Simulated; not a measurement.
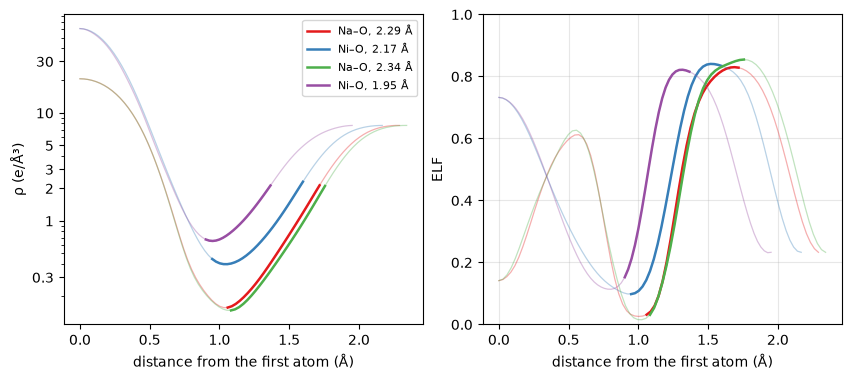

*NaNiO₂. Valence pseudo-density and electron localisation function along straight lines between neighbouring atoms. Thin, pale parts lie inside the atomic spheres.*

Space group C2/m; not relaxed (largest force 0.9 eV/Å); spin-polarised.

All numbers below come from Kohn-Sham DFT of a periodic cell, PBE, built-in PAW.

Core electrons are frozen (PAW), and the valence fields are smoothed inside the atomic spheres.

```
Ni Na O
1.0
     5.33000    0.00000    0.00000
     0.00000    2.86000    0.00000
    -1.95766    0.00000    5.23600
Ni Na O
2 2 4
Direct
  0.00000 0.00000 0.00000
  0.50000 0.50000 0.00000
  0.00000 0.50000 0.50000
  0.50000 0.00000 0.50000
  0.22200 0.50000 0.20500
  0.72200 0.00000 0.20500
  0.27800 0.00000 0.79500
  0.77800 0.50000 0.79500
```

What can be read from the curves?

Answer. Na–O (2.29 Å): the density is about 0.18 e/Å³ at the midpoint; the ELF peaks at about 0.85 in the valence shell of O, 0.6 Å from its nucleus, and is about 0.10 at the midpoint; an ionic contact with no shared pair.
Ni–O (2.17 Å): ρ at the midpoint is about 0.4 e/Å³; the ELF peaks at about 0.85 in the valence shell of O, 0.7 Å from its nucleus, and is about 0.15 at the midpoint: no shared electron pair shows on this line.
Na–O (2.34 Å): the density is about 0.17 e/Å³ at the midpoint; the ELF is about 0.15 at the midpoint; a closed-shell, largely ionic contact.
Ni–O (1.95 Å): ρ at the midpoint is about 0.66 e/Å³; the ELF peaks at about 0.80 in the valence shell of O, 0.6 Å from its nucleus, and is about 0.25 at the midpoint (no localised pair shows between them).

The PBE single point behind this (4 atoms in its input) took 13 s of wall time on 2 threads of Intel Xeon Platinum 8488C (Sapphire Rapids), with a peak memory of 0.62 GiB. The command was `dft run input.yaml --threads 2 --pin off --max-ram 5632MiB --backend cpu --events-out ev --progress --plain --runs-dir out`. The host was shared with other jobs. The program was a development build.
